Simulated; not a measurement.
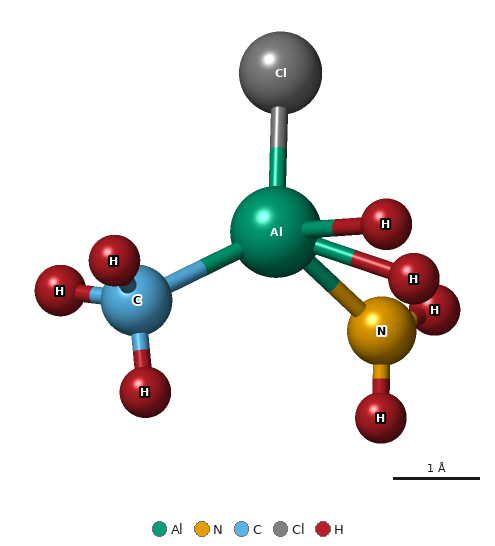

Figure 1. The structure as given in the input (ball-and-stick view, seen at a tilt). Sticks mark near contacts. Bond lengths as drawn: Al–C 1.98 Å, Al–Cl 2.04 Å, Al–H 1.77 to 1.83 Å, Al–N 1.87 Å, C–H 1.09 to 1.10 Å and H–N 1.01 Å.

Geometry relaxation of CH$_{7}$AlClN

CH$_{7}$AlClN, computed with RKS PBE0-D4/def2-SVP.

The input holds or restrains some coordinates. Figures and captions count atoms from 1; the log counts them from 0 in places.

## The input
```yaml
crystal:
  periodic: [false, false, false]
  atoms:
    - {symbol: Al, position_ang: [-0.323100, 0.376300, 0.355200]}
    - {symbol: N, position_ang: [1.511600, 0.204500, 0.689500]}
    - {symbol: C, position_ang: [-0.995700, -0.205800, -1.414400]}
    - {symbol: Cl, position_ang: [-1.137000, 1.903000, 1.427500]}
    - {symbol: H, position_ang: [0.589400, -0.738900, 1.382000]}
    - {symbol: H, position_ang: [-0.432000, -1.053400, 1.500300]}
    - {symbol: H, position_ang: [2.178100, -0.289400, 0.108500]}
    - {symbol: H, position_ang: [2.047900, 0.795500, 1.315200]}
    - {symbol: H, position_ang: [-1.947100, -0.742300, -1.335400]}
    - {symbol: H, position_ang: [-1.183300, 0.631400, -2.096600]}
    - {symbol: H, position_ang: [-0.308700, -0.881000, -1.931700]}
basis:
  gaussian: {orbitals: def2-SVP}
hamiltonian: {xc: pbe0, dispersion: d4}
relax: {f_tol: 0.04, max_steps: 150, escape_saddle: false, constraints: [{distance: [0, 5]}, {distance: [1, 4]}, {distance: [0, 1]}, {distance: [4, 5]}]}
```

Run on 4 threads of Arm Neoverse V1, 23 GiB of memory available, shared host.

Launched with:
```bash
dft run in.yaml --threads 4 --pin off --events-out ev --progress --plain --max-ram 9574MiB
```

## What the program printed
```
Functional definition: PBE0
  name "PBE0"
  cite "Adamo & Barone, J. Chem. Phys. 110, 6158 (1999) doi:10.1063/1.478522"
  cite "Perdew, Burke & Ernzerhof, Phys. Rev. Lett. 77, 3865 (1996) doi:10.1103/PhysRevLett.77.3865"
  parent pbe
  parameter a = 0.25
  parameter kappa = 0.804
  parameter beta = 0.06672455060314922
  exchange = (1 - a)*pbe_x(kappa = kappa, mu = beta*pi^2/3) + a*exact_x
  correlation = pbe_c(beta = beta)
1046 factors; integrals over basis functions are off by at most 3.0e-4 eV
mean field evaluation 1: about -21735.1499 eV, gradient 6.4e1 eV
mean field evaluation 2: about -21727.0179 eV, gradient 8.3e1 eV
mean field evaluation 4: about -21744.0773 eV, gradient 3.9e0 eV
mean field evaluation 8: about -21744.1285 eV, gradient 1.4e-1 eV
mean field evaluation 16: about -21744.1286 eV, gradient 3.7e-5 eV
mean field -21744.12859682 eV, -799.0819872334 hartree, gradient 3.7e-5 eV, S^2 0.000000; 0 other end points of the search recorded, 0 dependent functions left out
the calculation of the forces begins
reference -21744.12862590 eV, -799.0819883020 hartree; 25, 25 occupied and 74, 74 virtual orbitals, 1046 factors
relax step   1: F+E_penalty+E_count = -21744.30862084 eV  Δ(F+E_penalty+E_count) = +0.000e0 eV  max|allowed force component| = 1.545e0 eV/Å  Δτ_max = 0.0000 Å  (25 SCF iters, accepted)
  distance Al 0 - H 5 held at 1.834981 Å   reaction = -8.5466e-3 eV/Å
  distance N 1 - H 4 held at 1.489971 Å   reaction = +4.2111e-1 eV/Å
  distance Al 0 - N 1 held at 1.872804 Å   reaction = -1.2764e-1 eV/Å
  distance H 4 - H 5 held at 1.075250 Å   reaction = +9.6399e-1 eV/Å
these checks for a lower state are left out or cut short: starts, cluster_reference, orbital_swaps, neighbouring_geometries, increment
1046 factors; integrals over basis functions are off by at most 3.2e-4 eV
mean field -21744.23518888 eV, -799.0859044192 hartree, gradient 7.9e-6 eV, S^2 0.000000; 0 other end points of the search recorded, 0 dependent functions left out
the calculation of the forces begins
reference -21744.23521790 eV, -799.0859054859 hartree; 25, 25 occupied and 74, 74 virtual orbitals, 1046 factors
relax step   2: F+E_penalty+E_count = -21744.41378131 eV  Δ(F+E_penalty+E_count) = -1.052e-1 eV  max|allowed force component| = 1.565e-1 eV/Å  Δτ_max = 0.0868 Å  (28 SCF iters, accepted)
  distance Al 0 - H 5 held at 1.834981 Å   reaction = -3.8244e-2 eV/Å
  distance N 1 - H 4 held at 1.489971 Å   reaction = +5.3243e-1 eV/Å
  distance Al 0 - N 1 held at 1.872804 Å   reaction = -3.9988e-1 eV/Å
  distance H 4 - H 5 held at 1.075250 Å   reaction = +9.5198e-1 eV/Å
these checks for a lower state are left out or cut short: starts, cluster_reference, orbital_swaps, neighbouring_geometries, increment
1046 factors; integrals over basis functions are off by at most 3.2e-4 eV
mean field -21744.24120121 eV, -799.0861253683 hartree, gradient 5.7e-6 eV, S^2 0.000000; 0 other end points of the search recorded, 0 dependent functions left out
the calculation of the forces begins
reference -21744.24123022 eV, -799.0861264346 hartree; 25, 25 occupied and 74, 74 virtual orbitals, 1046 factors
relax step   3: F+E_penalty+E_count = -21744.42022779 eV  Δ(F+E_penalty+E_count) = -6.446e-3 eV  max|allowed force component| = 1.145e-1 eV/Å  Δτ_max = 0.0513 Å  (27 SCF iters, accepted)
  distance Al 0 - H 5 held at 1.834981 Å   reaction = -3.0039e-2 eV/Å
  distance N 1 - H 4 held at 1.489971 Å   reaction = +5.0444e-1 eV/Å
  distance Al 0 - N 1 held at 1.872804 Å   reaction = -3.4125e-1 eV/Å
  distance H 4 - H 5 held at 1.075250 Å   reaction = +9.4070e-1 eV/Å
these checks for a lower state are left out or cut short: starts, cluster_reference, orbital_swaps, neighbouring_geometries, increment
1046 factors; integrals over basis functions are off by at most 3.3e-4 eV
mean field evaluation 32: about -21744.2294 eV, gradient 7.0e-3 eV
mean field -21744.24350708 eV, -799.0862101077 hartree, gradient 8.7e-5 eV, S^2 0.000000; 0 other end points of the search recorded, 0 dependent functions left out
the calculation of the forces begins
reference -21744.24353606 eV, -799.0862111726 hartree; 25, 25 occupied and 74, 74 virtual orbitals, 1046 factors
relax step   4: F+E_penalty+E_count = -21744.42275158 eV  Δ(F+E_penalty+E_count) = -2.524e-3 eV  max|allowed force component| = 7.050e-2 eV/Å  Δτ_max = 0.0375 Å  (24 SCF iters, accepted)
  distance Al 0 - H 5 held at 1.834981 Å   reaction = -2.1707e-2 eV/Å
  distance N 1 - H 4 held at 1.489971 Å   reaction = +5.0451e-1 eV/Å
  distance Al 0 - N 1 held at 1.872804 Å   reaction = -2.8476e-1 eV/Å
  distance H 4 - H 5 held at 1.075250 Å   reaction = +9.4474e-1 eV/Å
these checks for a lower state are left out or cut short: starts, cluster_reference, orbital_swaps, neighbouring_geometries, increment
1046 factors; integrals over basis functions are off by at most 3.3e-4 eV
mean field -21744.24518976 eV, -799.0862719450 hartree, gradient 8.6e-5 eV, S^2 0.000000; 0 other end points of the search recorded, 0 dependent functions left out
the calculation of the forces begins
reference -21744.24521873 eV, -799.0862730095 hartree; 25, 25 occupied and 74, 74 virtual orbitals, 1046 factors
relax step   5: F+E_penalty+E_count = -21744.42436904 eV  Δ(F+E_penalty+E_count) = -1.617e-3 eV  max|allowed force component| = 3.900e-2 eV/Å  Δτ_max = 0.0830 Å  (24 SCF iters, accepted)
```

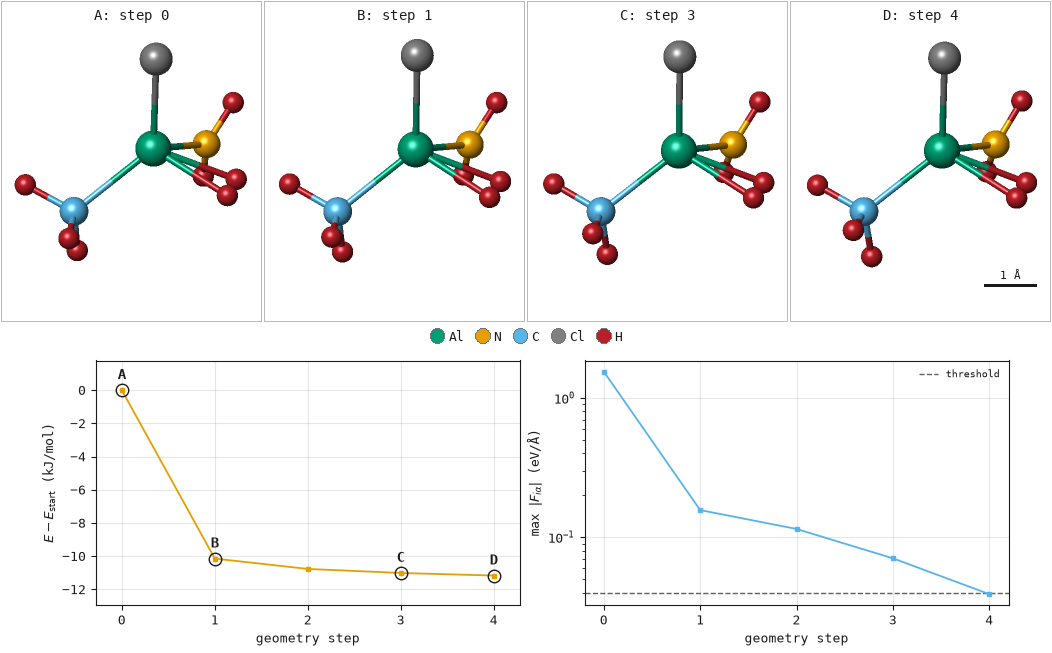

Figure 2. Frames of the restrained relaxation (ball-and-stick view, seen at a tilt) above the curves, on which the letters mark them (the first geometry is step 0 here and step 1 in the log).

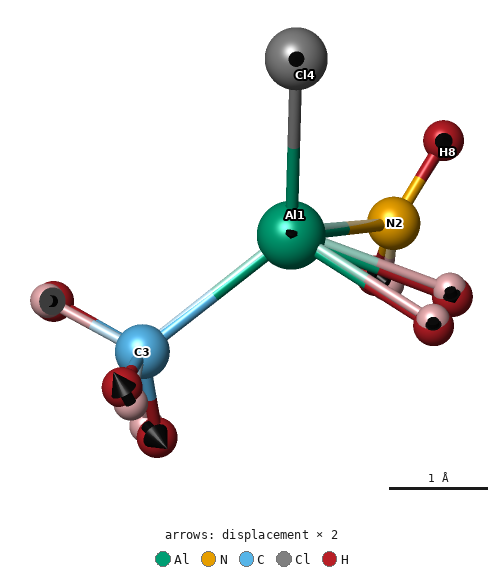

Figure 3. Start (faint) and end (solid) with the displacements as black arrows, magnified 2 times (ball-and-stick view, seen at a tilt). The two geometries are laid on each other by the best rigid fit. After 4 geometry steps the energy has fallen by 11.2 kJ/mol. The largest force component left free by the constraints goes from 1.5 to 0.039 eV/Å. The largest move after the best rigid fit is that of H11, 0.21 Å. By element the largest moves are H 0.21 Å, Cl 0.07 Å, Al 0.04 Å, C 0.02 Å, N 0.01 Å. Distances before and after: Al1–Cl4 2.035 → 2.124 Å, Al1–H5 1.769 → 1.817 Å, Al1–C3 1.981 → 1.940 Å, C3–H11 1.093 → 1.103 Å. Among the angles that change: Al1–N2–H8 125.1° → 121.4°, H7–N2–H8 106.9° → 110.1°, Al1–N2–H7 125.9° → 123.6°. (Atoms are counted from 1 in the order of the input.)

```
  distance Al 0 - H 5 held at 1.834981 Å   reaction = -1.1163e-2 eV/Å
  distance N 1 - H 4 held at 1.489971 Å   reaction = +5.2575e-1 eV/Å
  distance Al 0 - N 1 held at 1.872804 Å   reaction = -2.2664e-1 eV/Å
  distance H 4 - H 5 held at 1.075250 Å   reaction = +9.7984e-1 eV/Å
1046 factors; integrals over basis functions are off by at most 3.3e-4 eV
mean field -21744.24518976 eV, -799.0862719450 hartree, gradient 8.6e-5 eV, S^2 0.000000; 1 other end points of the search recorded, 0 dependent functions left out
the calculation of the forces begins
reference -21744.24521873 eV, -799.0862730095 hartree; 25, 25 occupied and 74, 74 virtual orbitals, 1046 factors
Total energy: -21744.42439801 eV, -799.0928577265 hartree
Atom 0 at    -0.318609     0.342677     0.331512 Å, force    -0.260352     0.008361    -0.030582 eV/Å
Atom 1 at     1.513980     0.199447     0.689983 Å, force    -0.115280    -0.358852     0.262637 eV/Å
Atom 2 at    -0.994521    -0.218975    -1.398328 Å, force    -0.009615     0.002807    -0.024703 eV/Å
Atom 3 at    -1.199703     1.918629     1.450376 Å, force     0.008035     0.021417    -0.020853 eV/Å
Atom 4 at     0.642114    -0.806617     1.359085 Å, force    -0.626443     0.090333    -0.131040 eV/Å
Atom 5 at    -0.387630    -1.096297     1.468061 Å, force     0.950948     0.223127    -0.087710 eV/Å
Atom 6 at     2.190855    -0.169346     0.026271 Å, force     0.018460     0.011705     0.005036 eV/Å
Atom 7 at     1.975081     0.822188     1.349254 Å, force     0.025213    -0.008665     0.010446 eV/Å
Atom 8 at    -2.038032    -0.566722    -1.325117 Å, force     0.007318     0.007734     0.003416 eV/Å
Atom 9 at    -0.981851     0.616198    -2.118795 Å, force     0.005926    -0.000972     0.003927 eV/Å
Atom 10 at    -0.401583    -1.041281    -1.832201 Å, force    -0.004211     0.003005     0.009425 eV/Å
Dipole moment:     0.631687    -0.275231    -0.199175 e Å
```

## Trajectory as extended XYZ (Å, eV, eV/Å), 5 frames, from step=1 to step=5
```
11
Properties=species:S:1:pos:R:3:forces:R:3 step=1 energy=-21744.30862
Al   -0.3231    0.3763    0.3552    0.1463  -1.1367  -1.5735
N     1.5116    0.2045    0.6895   -0.0753  -0.3744   0.3726
C    -0.9957   -0.2058   -1.4144    0.0967   0.1872   0.5112
Cl   -1.1370    1.9030    1.4275   -0.6522   1.2503   0.8215
H     0.5894   -0.7389    1.3820   -0.4543  -0.2266   0.0946
H    -0.4320   -1.0534    1.5003    1.0076   0.3250  -0.1588
H     2.1781   -0.2894    0.1085   -0.0233  -0.1632  -0.2936
H     2.0479    0.7955    1.3152   -0.1172   0.1838   0.2137
H    -1.9471   -0.7423   -1.3354   -0.2469  -0.1227   0.1363
H    -1.1833    0.6314   -2.0966    0.0293   0.2769  -0.0511
H    -0.3087   -0.8810   -1.9317    0.2893  -0.1994  -0.0729
11
Properties=species:S:1:pos:R:3:forces:R:3 step=2 energy=-21744.41378
Al   -0.3253    0.3672    0.3377   -0.2926  -0.0443  -0.2383
N     1.5054    0.1925    0.6918    0.1490  -0.4289   0.3244
C    -0.9934   -0.2154   -1.4052    0.0026   0.1020   0.1565
Cl   -1.1752    1.9807    1.4333    0.0367  -0.0583  -0.0526
H     0.6172   -0.7873    1.3782   -0.6050   0.1040  -0.1993
H    -0.4143   -1.0782    1.4646    0.9032   0.2535  -0.0238
H     2.1756   -0.2502    0.0643   -0.1279   0.0233  -0.0539
H     2.0210    0.7896    1.3348   -0.1090   0.0515   0.0537
H    -1.9711   -0.7164   -1.3155   -0.0071   0.0107   0.0223
H    -1.1322    0.6403   -2.0865    0.0135   0.0137   0.0036
H    -0.3076   -0.9229   -1.8975    0.0368  -0.0271   0.0074
11
Properties=species:S:1:pos:R:3:forces:R:3 step=3 energy=-21744.42023
Al   -0.3224    0.3461    0.3300   -0.2699   0.1269  -0.0076
N     1.5074    0.1895    0.6970    0.1201  -0.4705   0.1783
C    -0.9956   -0.2159   -1.4034   -0.0045  -0.0122   0.0036
Cl   -1.1718    1.9651    1.4193    0.0103  -0.0416  -0.0377
H     0.6250   -0.8084    1.3644   -0.5977   0.1692  -0.0820
H    -0.4091   -1.0772    1.4850    0.9249   0.1899  -0.1310
H     2.1823   -0.2049    0.0411   -0.1053   0.0396   0.0406
H     2.0001    0.7950    1.3514   -0.0988  -0.0055   0.0152
H    -1.9953   -0.6751   -1.3142    0.0481   0.0285  -0.0112
H    -1.0903    0.6425   -2.0912    0.0137  -0.0402   0.0321
H    -0.3302   -0.9567   -1.8793   -0.0408   0.0158  -0.0003
11
Properties=species:S:1:pos:R:3:forces:R:3 step=4 energy=-21744.42275
Al   -0.3220    0.3424    0.3324   -0.2400   0.0980   0.0018
N     1.5089    0.1887    0.6955    0.0336  -0.3970   0.2353
C    -0.9939   -0.2174   -1.3974   -0.0208  -0.0410  -0.0625
Cl   -1.1782    1.9590    1.4153   -0.0007  -0.0193  -0.0102
H     0.6292   -0.8073    1.3694   -0.5896   0.0885  -0.1730
H    -0.4022   -1.0933    1.4723    0.9264   0.2443  -0.0677
H     2.1821   -0.1824    0.0256   -0.0665   0.0141   0.0632
H     1.9895    0.7980    1.3551   -0.0523  -0.0081  -0.0098
H    -2.0092   -0.6423   -1.3129    0.0539   0.0312  -0.0154
H    -1.0541    0.6387   -2.0921    0.0052  -0.0451   0.0250
H    -0.3499   -0.9841   -1.8631   -0.0491   0.0345   0.0132
11
Properties=species:S:1:pos:R:3:forces:R:3 step=5 energy=-21744.42437
Al   -0.3186    0.3427    0.3315   -0.2604   0.0084  -0.0306
N     1.5140    0.1994    0.6900   -0.1153  -0.3589   0.2626
C    -0.9945   -0.2190   -1.3983   -0.0096   0.0028  -0.0247
Cl   -1.1997    1.9186    1.4504    0.0080   0.0214  -0.0209
H     0.6421   -0.8066    1.3591   -0.6264   0.0903  -0.1310
H    -0.3876   -1.0963    1.4681    0.9509   0.2231  -0.0877
H     2.1909   -0.1693    0.0263    0.0185   0.0117   0.0050
H     1.9751    0.8222    1.3493    0.0252  -0.0087   0.0104
H    -2.0380   -0.5667   -1.3251    0.0073   0.0077   0.0034
H    -0.9819    0.6162   -2.1188    0.0059  -0.0010   0.0039
H    -0.4016   -1.0413   -1.8322   -0.0042   0.0030   0.0094
```

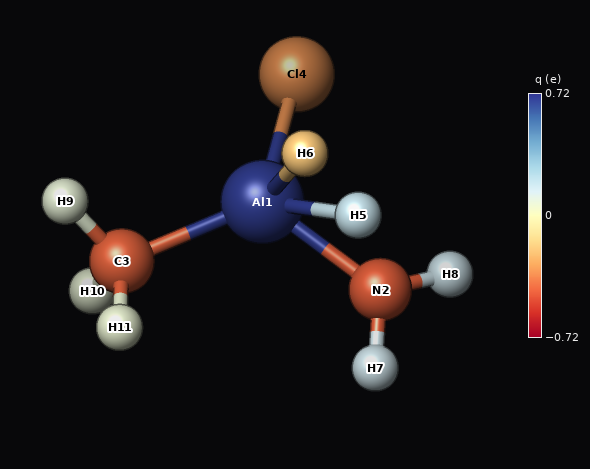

Figure 4. Mulliken charges, as the colour of each atom (ball-and-stick view, seen at a tilt; atoms are numbered from 1 in the order of the input). By element: Al +0.69, N −0.45, C −0.44, Cl −0.32 and H −0.20 to +0.19 e.

## Results in brief

```tsv
quantity	value
outcome	converged under the restraints of the input
total energy	−21744.4244 eV
mean-field energy	−21744.2452 eV
dispersion energy	−0.1792 eV
SCF solution under orbital rotations	stable
largest force (length of the vector) at the end, held atoms and coordinates included	0.981 eV/Å
dipole moment	3.45 D
wall time	9 s (CPU time 31 s)
peak memory	0.21 GiB
```
